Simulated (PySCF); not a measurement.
# OH− (hydroxide): TPSS/aug-cc-pVTZ

Aim: the energy change on altering one bond length of OH− (hydroxide) at TPSS/aug-cc-pVTZ, from 2 runs. 

Program for the calculation: PySCF 2.14.0.

2 further runs of the same task are left out: 2 set aside as unsound or not needed.

### Step 1. The system as given

OH− has 2 atoms, charge -1, and is taken as a singlet. SMILES: `[OH-]`. Geometry: relaxed at PBE0-D4/def2-TZVPD.

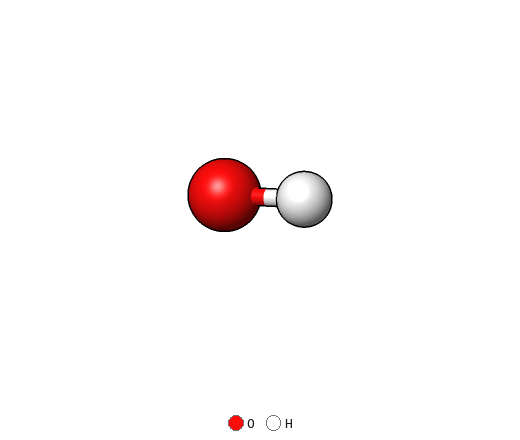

The structure, seen from a chosen angle (oxygen red, hydrogen white).

### Step 2. The energy at TPSS/aug-cc-pVTZ

The input, input.py:

```python
# [OH-]
from pyscf import gto, dft

mol = gto.Mole()
mol.atom = '''
O        0.411800      -0.131800       0.212500
H       -0.411800       0.131800      -0.212500
'''
mol.basis = 'aug-cc-pvtz'
mol.charge = -1
mol.verbose = 4
mol.max_memory = 1860
mol.build()

myscf = dft.RKS(mol)
myscf.xc = 'tpss'
myscf.grids.level = 5
myscf.conv_tol = 1e-10
myscf.kernel()
if not myscf.converged:
    myscf = myscf.newton().run(myscf.mo_coeff, myscf.mo_occ)

etot = myscf.e_tot
print('E(%s) = %.9f' % ('TPSS', etot))
```

On the command line:

```console
$ OMP_NUM_THREADS=1 python input.py
```

The program printed:

```text
PySCF version 2.14.0

[INPUT] num. atoms = 2
[INPUT] num. electrons = 10
[INPUT] charge = -1
[INPUT] spin (= nelec alpha-beta = 2S) = 0
[INPUT] symmetry False subgroup None
[INPUT] Mole.unit = angstrom
[INPUT] Symbol           X                Y                Z      unit          X                Y                Z       unit  Magmom
[INPUT]  1 O      0.411800000000  -0.131800000000   0.212500000000 AA    0.778189218096  -0.249065903218   0.401566801470 Bohr   0.0
[INPUT]  2 H     -0.411800000000   0.131800000000  -0.212500000000 AA   -0.778189218096   0.249065903218  -0.401566801470 Bohr   0.0

nuclear repulsion = 4.39356704194782
number of shells = 22
number of NR pGTOs = 83
number of NR cGTOs = 69
basis = aug-cc-pvtz
ecp = {}

******** <class 'pyscf.dft.rks.RKS'> ********
method = RKS
initial guess = minao
damping factor = 0
level_shift factor = 0
DIIS = <class 'pyscf.scf.diis.CDIIS'>
diis_start_cycle = 1
diis_space = 8
diis_damp = 0
SCF conv_tol = 1e-10
SCF conv_tol_grad = None
SCF max_cycles = 50
direct_scf = True
direct_scf_tol = 1e-13
XC library pyscf.dft.libxc version 7.0.0
    S. Lehtola, C. Steigemann, M. J.T. Oliveira, and M. A.L. Marques.,  SoftwareX 7, 1–5 (2018)
XC functionals = tpss
    J. Tao, J. P. Perdew, V. N. Staroverov, and G. E. Scuseria.,  Phys. Rev. Lett. 91, 146401 (2003)
    J. Tao, J. P. Perdew, V. N. Staroverov, and G. E. Scuseria.,  Phys. Rev. Lett. 91, 146401 (2003)
radial grids:
    Treutler-Ahlrichs [JCP 102, 346 (1995); DOI:10.1063/1.469408] (M4) radial grids

becke partition: Becke, JCP 88, 2547 (1988); DOI:10.1063/1.454033
pruning grids: <function nwchem_prune>
grids dens level: 5
symmetrized grids: False
atomic radii adjust function: <function treutler_atomic_radii_adjust>
small_rho_cutoff = 0
Set gradient conv threshold to 1e-05
Initial guess from minao.
tot grids = 66520
init E= -75.7048578884222
  HOMO = -0.370462139848228  LUMO = -0.024643906114763  gap/eV = 9.41019
cycle= 1 E= -75.5562858567667  delta_E= 0.149  |g|= 1.14  |ddm|= 0.734

WARN: HOMO 0.278693221732704 == LUMO 0.278693222782608

cycle= 2 E= -70.755032340915  delta_E=  4.8  |g|= 3.18  |ddm|= 51.8
  HOMO = -0.0675781868593468  LUMO = 0.119582583847151  gap/eV = 5.09290
cycle= 3 E= -75.7819993572558  delta_E= -5.03  |g|= 0.424  |ddm|= 51.7
  HOMO = 0.0893777146319672  LUMO = 0.141231255836781  gap/eV = 1.41101
cycle= 4 E= -75.834447468562  delta_E= -0.0524  |g|= 0.076  |ddm|= 0.406
  HOMO = 0.0835150825076027  LUMO = 0.138834823037678  gap/eV = 1.50533
cycle= 5 E= -75.8356000844775  delta_E= -0.00115  |g|= 0.0275  |ddm|= 0.0722
  HOMO = 0.0826152331548776  LUMO = 0.139120785889238  gap/eV = 1.53759
cycle= 6 E= -75.835766246055  delta_E= -0.000166  |g|= 0.00522  |ddm|= 0.023
  HOMO = 0.0821021836284095  LUMO = 0.138998658026653  gap/eV = 1.54823
cycle= 7 E= -75.8357713454076  delta_E= -5.1e-06  |g|= 0.00166  |ddm|= 0.00266
  HOMO = 0.0819261594793479  LUMO = 0.138964299043414  gap/eV = 1.55209
cycle= 8 E= -75.8357719094259  delta_E= -5.64e-07  |g|= 0.000105  |ddm|= 0.000888
  HOMO = 0.0819115263074828  LUMO = 0.138959042560741  gap/eV = 1.55234
cycle= 9 E= -75.8357719117588  delta_E= -2.33e-09  |g|= 3e-06  |ddm|= 6.02e-05
  HOMO = 0.0819112742007629  LUMO = 0.138958856406617  gap/eV = 1.55234
cycle= 10 E= -75.835771911761  delta_E= -2.23e-12  |g|= 5.8e-07  |ddm|= 2.29e-06
  HOMO = 0.0819110541286098  LUMO = 0.138958841325415  gap/eV = 1.55235
Extra cycle  E= -75.8357719117601  delta_E= 8.67e-13  |g|= 1.78e-06  |ddm|= 1.16e-06
converged SCF energy = -75.8357719117601
E(TPSS) = -75.835771912
```

It took 9 s on 1 thread of Intel Xeon at 2.70GHz, shared host; peak memory 0.35 GiB.

### Step 3. The distorted shape

The input, run.py:

```python
from pyscf import gto, dft

mol = gto.M(
    atom='''
O        0.823580      -0.263594       0.424990
H       -0.411800       0.131800      -0.212500
''',
    spin=0,
    max_memory=1860,
    verbose=3,
    charge=-1,
    basis='aug-cc-pvtz',
)

mf = dft.RKS(mol, xc='tpss')
mf.conv_tol = 1e-10
mf.grids.level = 5
mf.kernel()
if not mf.converged:
    mf = mf.newton().run(mf.mo_coeff, mf.mo_occ)

e_final = mf.e_tot
print('E(%s) = %.9f' % ('TPSS', e_final))
```

On the command line:

```console
$ OMP_NUM_THREADS=1 python run.py
```

The program printed:

```text
converged SCF energy = -75.7632250082237
E(TPSS) = -75.763225008
```

Wall time 7.8 s (1 thread of Intel Xeon at 2.70GHz, shared host); peak memory 0.35 GiB.

### Step 4. What came out

At TPSS/aug-cc-pVTZ:

| quantity | value |
| --- | --- |
| first shape: total energy | -75.83577 Eh |
| first shape: HOMO energy | 2.23 eV |
| first shape: LUMO energy | 3.78 eV |
| first shape: HOMO–LUMO gap (to an unbound level, set by the basis) | 1.55 eV |
| distorted shape: total energy | -75.76323 Eh |
| distorted shape: HOMO energy | 1.95 eV |
| distorted shape: LUMO energy | 3.50 eV |
| energy change with the O1–H2 bond stretched from 0.964 to 1.445 Å | 1.974 eV |

What this shows: With the O1–H2 bond stretched from 0.964 to 1.445 Å the energy rises by 1.97 eV (190 kJ/mol). The first shape isn't relaxed at this level, so the change isn't measured from a minimum. The HOMO (first shape) lies at positive energy, 2.23 eV, as semi-local functionals often give for anions; only total energies tell whether the electron is bound. The HOMO (distorted shape) lies at positive energy, 1.95 eV, as semi-local functionals often give for anions; only total energies tell whether the electron is bound.
